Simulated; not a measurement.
# BaO₂: how the Seebeck coefficient falls with doping

BaO₂, orthorhombic, space group Cmmm (No. 65), with a = 3.883 Å, b = 6.809 Å and c = 3.441 Å. Bands from the unnamed code (LDA, 12 × 12 × 12 k-points) were interpolated to a fine mesh. The Boltzmann equation is solved for rigid bands with a constant relaxation time τ. The cell was relaxed with the same functional.

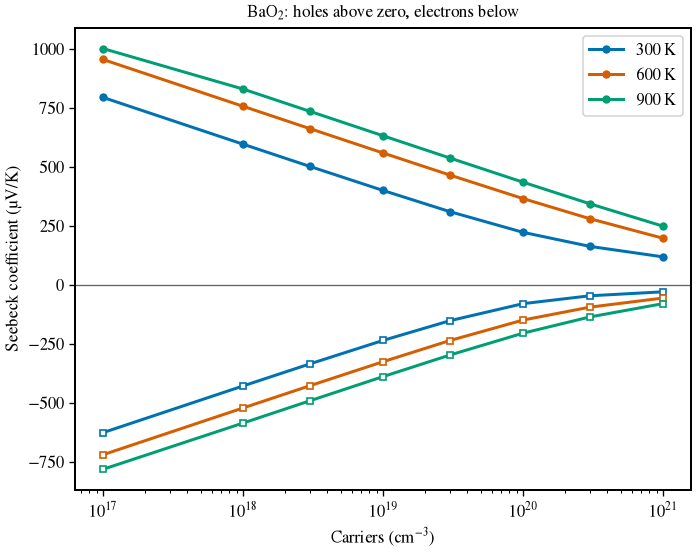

At 300 K and 10²⁰ carriers per cm³, S is 222 µV/K for holes and −81 µV/K for electrons. The density-of-states masses at 300 K, all valleys counted, are 1.9 m_e for holes and 0.61 m_e for electrons; the heavier side has the larger |S|. Between 10¹⁸ and 10¹⁹ cm⁻³ |S| of holes falls by 196 µV/K, close to (k_B/e) ln 10 = 198 µV/K, the step per tenfold doping when carriers are few enough for Boltzmann statistics. From 10²⁰ to 10²¹ cm⁻³ |S| of holes falls by only 104 µV/K; at the heavier doping the Fermi level lies 0.13 eV inside the band. Heating from 300 to 900 K raises |S| at every doping shown. The structure is taken as given: this run doesn't tell whether it is the form that the compound takes at room conditions.

Values given without a source come from calculations.

Measured cost of this study's runs, whether or not they are used above (unnamed code, LDA, BaO2, 3 atoms, cutoff 420 eV), all on 2 threads of Arm Neoverse V1, shared host:

| run | k-mesh | dense mesh | runs | wall time |
| --- | --- | --- | --- | --- |
| SCF | 6×6×6 | – | 1 | 2.6 s |
| cell relaxation | 6×6×6 | – | 1 | 13 s |
| cell relaxation | 8×8×8 | – | 3 | 16 to 24 s each |
| SCF, dense-mesh levels and bands, from a saved state | 8×8×8 | 12×12×12 | 1 | 8.9 s |
| SCF and states at listed k-points, from a saved state | 8×8×8 | – | 1 | 6.5 s |
